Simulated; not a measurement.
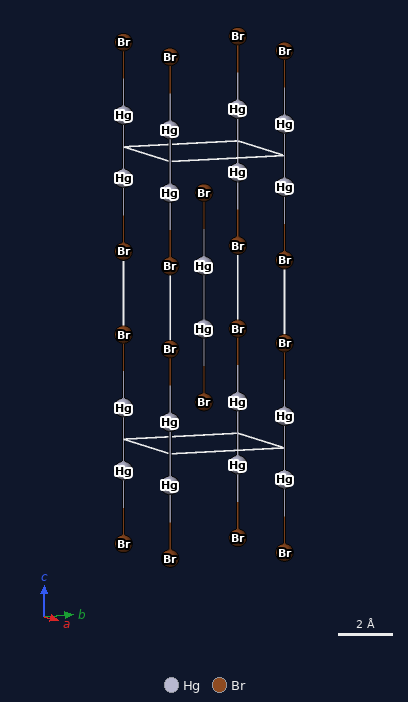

The input geometry (ball-and-stick view of the cell 2 times as large as that of the calculation, set on its symmetry axes, seen slightly off an axis). An atom can appear more than once, as a periodic image.

# Single-point calculation, with input and output: HgBr

HgBr (I4/mmm, 4 atoms in the cell), computed with DFT PBE, scalar-relativistic, plane waves, PAW, no spin polarisation.

The structure derives from an entry of the Crystallography Open Database. Figures and captions count atoms from 1; the log counts them from 0 in places.

The input:
```yaml
crystal:
  lattice:
    - [-2.3299997684, 2.3299997684, 5.5599994473]
    - [2.3299997684, -2.3299997684, 5.5599994473]
    - [2.3299997684, 2.3299997684, -5.5599994473]
  atoms:
    - { symbol: Hg, position: [0.108, 0.108, 0.0] }
    - { symbol: Hg, position: [0.892, 0.892, 0.0] }
    - { symbol: Br, position: [0.358, 0.358, 0.0] }
    - { symbol: Br, position: [0.642, 0.642, 0.0] }
basis:
  ecutwfc: 420
  ecutrho_ratio: 4
kpoints:
  mp_grid: { grid: [10, 10, 10] }
hamiltonian:
  xc: pbe
scf:
  occupations: { method: gaussian, width: 0.05 }
output:
  forces: true
  stress: true
  eigenvalues: true
```

Launched with:
```bash
dft run input.yaml --threads 8 --pin off --max-ram 15360MiB --backend cpu --events-out ev --progress --plain --runs-dir out
```

Log:
```
Engine: dft, aarch64-unknown-linux-gnu
Pseudopotentials: kind: paw
Pseudopotential: Hg, paw, valence charge 20, recommended cutoff 420 eV (normal), Hg.paw
Pseudopotential: Br, paw, valence charge 7, recommended cutoff 420 eV (normal), Br.paw
Functional definition: PBE
  parameter kappa = 0.804
  parameter beta = 0.06672455060314922
  exchange = pbe_x(kappa = kappa, mu = beta*pi^2/3)
  correlation = pbe_c(beta = beta)
Crystal: 4 atoms, lattice volume = 120.739 Å³
Basis set: ecut = 420 eV, 2339 PW (Γ), exchange–correlation on 90×90×90 points (8 copies of the dense FFT grid, shifted against one another)
Bands: 33, of which v1, the nominal top of the filled ones, is band 27 counted from 1 (26 counted from 0)
Symmetry: 16 space group operations
Space group: I4/mmm (ITA 139), of the structure as read, at distance tolerance 4.9e-5 Å
k-points: 102 of 1000
Non-local potential: Hg, projectors of the file, l = 0: 3, l = 1: 2, l = 2: 2, l = 3: 1
Non-local potential: Br, projectors of the file, l = 0: 2, l = 1: 2, l = 2: 2
PAW form: soft (Blöchl's): semilocal exchange-correlation on the pseudo side does not see the compensation charge
PAW one-centre angular grid: Hg, 590 points (default); XC on 64 Gauss nodes
PAW one-centre angular grid: Br, 110 points (default); XC on 64 Gauss nodes
Initial density: superposition of atomic densities (neutral atoms: chi_scale 0, normalization atom), corrected by the library's trained network
Initial wavefunctions: pseudopotential atomic-orbital guess
Functional: x = pbe(κ = 0.804, μ = 0.2195149727645171), c = pbe(β = 0.06672455060314922)
SCF iter   1: F=—  HF=-33194.466181 eV  |F-HF|=—  |Δ(HF+E_count)|=         —  Δρ=1.26e-3  dr2=1.23e-3  ethr=1.77e-3  ⟨swp⟩=7.2  Hψ=15790  notcnv=0  defer=3
preconditioner: auto → Resta (q_TF=auto, 2.386 Å⁻¹)  ε∞=4.9  [insulator: Δε(μ)=1.455 eV  Ē_g=10.600 eV  σ=0.050 eV  W_gap=1.00  n_scr=32 (ndim 8)  ℏωp=20.8 eV  f_vac=0.077  D(μ)=0.00/eV (n_scr^D=0)  ε∞_Penn≈4.9]
SCF iter   2: F=—  HF=-33194.466405 eV  |F-HF|=—  |Δ(HF+E_count)|=   2.24e-4  Δρ=6.91e-4  dr2=3.33e-4  ethr=2.29e-6  ⟨swp⟩=3.2  Hψ=8222  notcnv=0  defer=23
SCF iter   3: F=—  HF=-33194.466492 eV  |F-HF|=—  |Δ(HF+E_count)|=   8.72e-5  Δρ=2.17e-4  dr2=3.69e-5  ethr=6.17e-7  ⟨swp⟩=2.0  Hψ=5146  notcnv=0  defer=5
automatic band count: iteration 3 solves 32 bands in place of 33: the levels show a gap, and the empty bands left out lie too high to hold charge; the band table lists the bands solved (type scf.n_extra_bands for more)
SCF iter   4: F=—  HF=-33194.466435 eV  |F-HF|=—  |Δ(HF+E_count)|=   5.74e-5  Δρ=4.57e-5  dr2=4.29e-6  ethr=6.84e-8  ⟨swp⟩=2.0  Hψ=5147  notcnv=0  defer=5
SCF iter   5: F=—  HF=-33194.466436 eV  |F-HF|=—  |Δ(HF+E_count)|=   8.97e-7  Δρ=1.70e-5  dr2=6.09e-7  ethr=7.94e-9  ⟨swp⟩=2.6  Hψ=4974  notcnv=0  defer=5
SCF iter   6: F=-33194.466436 eV  HF=-33194.466436 eV  |F-HF|=1.77e-8  |Δ(HF+E_count)|=   1.15e-7  Δρ=4.59e-6  dr2=4.22e-8  ethr=1.85e-10  ⟨swp⟩=8.0  Hψ=15163  notcnv=0
SCF 1 converged in 6 iterations: F = -33194.466436 eV  dr2 = 4.22e-8
  greatest PAW one-centre occupation: 1.000 electrons in one spin orbital (limit 2), on the Hg atom at site 1 (counted from 0), in its partial waves of l = 0
```

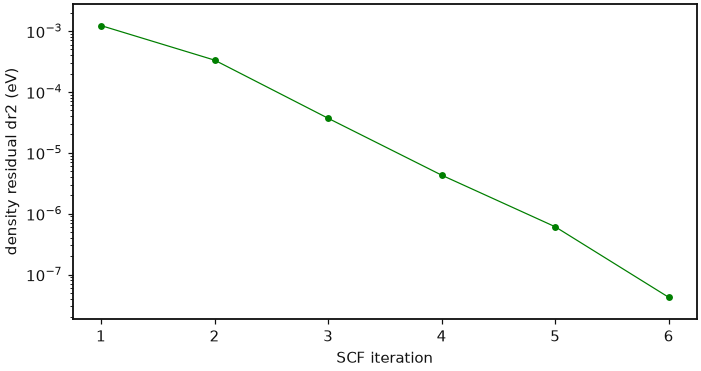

Convergence of the self-consistent field: density residual dr2 against the SCF iteration. The residual falls at every step.

```
SCF converged after 6 iterations
Free energy (F): -33194.466436 eV
Harris-Foulkes:  -33194.466436 eV  (|F-HF|=1.77e-8)
Internal energy: -33194.466436 eV  (E = F + TS)
E sigma→0 (E₀):  -33194.466436 eV
Fermi energy:    6.719022 eV
--- Per-component energies (eV) ---
  E_band       = -1067.126727
  E_kinetic    = 1474.029679
  E_local      = -7658.762951  (includes V_loc(G=0)·N_el)
  E_nonlocal   = 287.076404
  E_hartree    = 3234.346160
  E_xc         = -967.882034
  E_vxc        = -729.099949  (∫ρ·V_xc dr)
  E_paw        = -24384.003667  (= ΣΔE_a)
  E_vpaw       = -909.054919  (= ΣTr[D̂ρ^β])
  E_aug_tail   = 0.001843  (compensation charges beyond the density's cutoff)
  E_ewald      = -5179.271870
  E_smearing   = -0.000000  (= −TS)
  E_closure    = -0.000000  (closes the sum)
  Σ components = -33194.466436   (vs F -33194.466436, Δ=0.00e0)
--- Forces (eV/Å), atoms counted from 1 ---
  atom   1  Hg     0.00000000     0.00000000     3.59189418
  atom   2  Hg     0.00000000    -0.00000000    -3.59189418
  atom   3  Br     0.00000000     0.00000000    -1.04522897
  atom   4  Br     0.00000000     0.00000000     1.04522897
  max |Σ_I F_I| component: 4.44e-16 eV/Å
--- Stress (GPa, compression-positive) ---
        0.955743       0.000000       0.000000
        0.000000       0.955743      -0.000000
        0.000000       0.000000       7.055388
  P = ⅓ Tr σ = 2.9890 GPa (29.890 kbar)
--- Band table (eV; the first three rows and the last of 102) ---
  k-point 0: bands = ["-107.5609", "-107.5408", "-56.3145", "-55.9926", "-55.9697", "-55.9697", "-55.9390", "-55.9390", "-8.0058", "-7.3503", "-1.5610", "-0.3208", "-0.3208", "0.5240", "0.5583", "0.8152", "0.8925", "1.1610", "1.1610", "1.5605", "2.7558", "2.8464", "3.9132", "4.5303", "4.5303", "4.5946", "4.5946", "8.7175", "11.9802", "11.9802", "12.1924", "13.3630"]
  k-point 1: bands = ["-107.5609", "-107.5408", "-56.3145", "-55.9926", "-55.9697", "-55.9697", "-55.9390", "-55.9390", "-7.9836", "-7.3547", "-1.5598", "-0.3354", "-0.3235", "0.5303", "0.5333", "0.8204", "0.8572", "1.1554", "1.1890", "1.5298", "2.4988", "2.9135", "3.6635", "4.4739", "4.5540", "4.9523", "5.0292", "8.8067", "10.9203", "11.6644", "12.5974", "13.3434"]
  k-point 2: bands = ["-107.5609", "-107.5408", "-56.3145", "-55.9926", "-55.9698", "-55.9697", "-55.9390", "-55.9390", "-7.9275", "-7.3688", "-1.5570", "-0.3690", "-0.3303", "0.4786", "0.5604", "0.8101", "0.8379", "1.1387", "1.2448", "1.4731", "2.1803", "3.1099", "3.4540", "4.3257", "4.4359", "5.4816", "5.4920", "9.0382", "10.1220", "11.2637", "12.3955", "13.0379"]
  k-point 101: bands = ["-107.5609", "-107.5408", "-56.3145", "-55.9927", "-55.9698", "-55.9698", "-55.9390", "-55.9390", "-7.7452", "-7.6261", "-1.5611", "-0.3775", "-0.3775", "0.4880", "0.5909", "0.8531", "0.8578", "1.1938", "1.3372", "1.3372", "2.0222", "3.8509", "3.8876", "3.8876", "4.7234", "5.0858", "5.0858", "8.3391", "11.4377", "12.6171", "12.9260", "12.9260"]
```

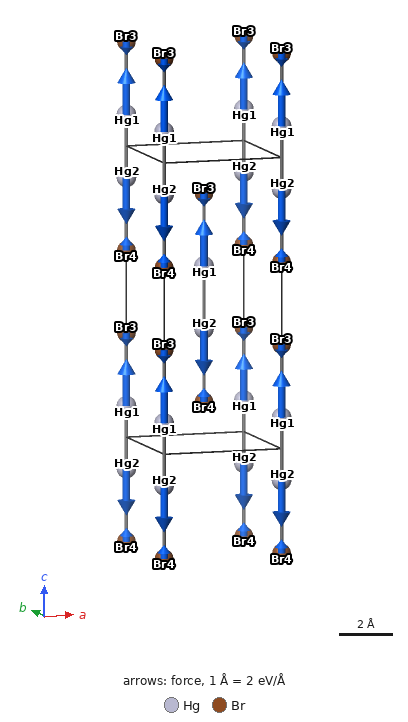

Forces on the atoms as blue arrows (ball-and-stick view of the cell 2 times as large as that of the calculation, set on its symmetry axes, seen slightly off an axis; atoms are numbered from 1 in the order of the input). The largest act on Hg1, Hg2 (3.59 eV/Å). The geometry is not a stationary point of this energy.

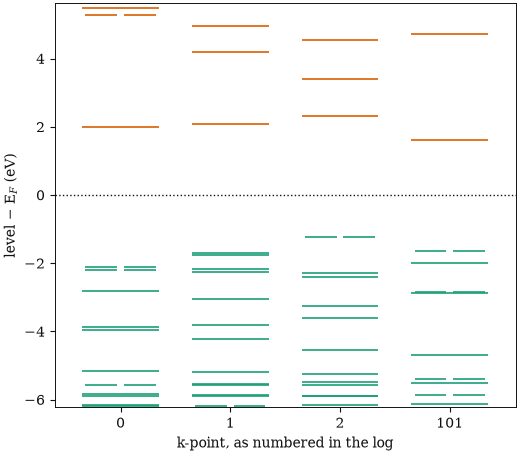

Kohn–Sham levels near the Fermi level (dotted) at the few k-points that the log prints; levels within 0.02 eV of each other stand side by side. Among these points the highest filled and lowest empty levels are 2.85 eV apart; the gap on the full mesh, 1.46 eV, has an edge at a point that isn't printed.

Summary:

```json
{"quantity": "outcome", "value": "converged"}
{"quantity": "space group (tolerance 0.01 Å)", "value": "I4/mmm (139)"}
{"quantity": "electrons treated", "value": "54"}
{"quantity": "free energy", "value": "−33194.4664 eV"}
{"quantity": "Fermi energy", "value": "6.719 eV"}
{"quantity": "gap on the k-point mesh", "value": "1.46 eV"}
{"quantity": "pressure", "value": "2.99 GPa"}
{"quantity": "largest force (length of the vector)", "value": "3.592 eV/Å"}
{"quantity": "hardware", "value": "8 threads of Arm Neoverse V1, 24 GiB of memory available, shared host"}
{"quantity": "wall time", "value": "2.5 s (CPU time 18 s)"}
{"quantity": "peak memory", "value": "0.7 GiB"}
```

Remarks:

Spin–orbit coupling is left out, which matters for Hg.
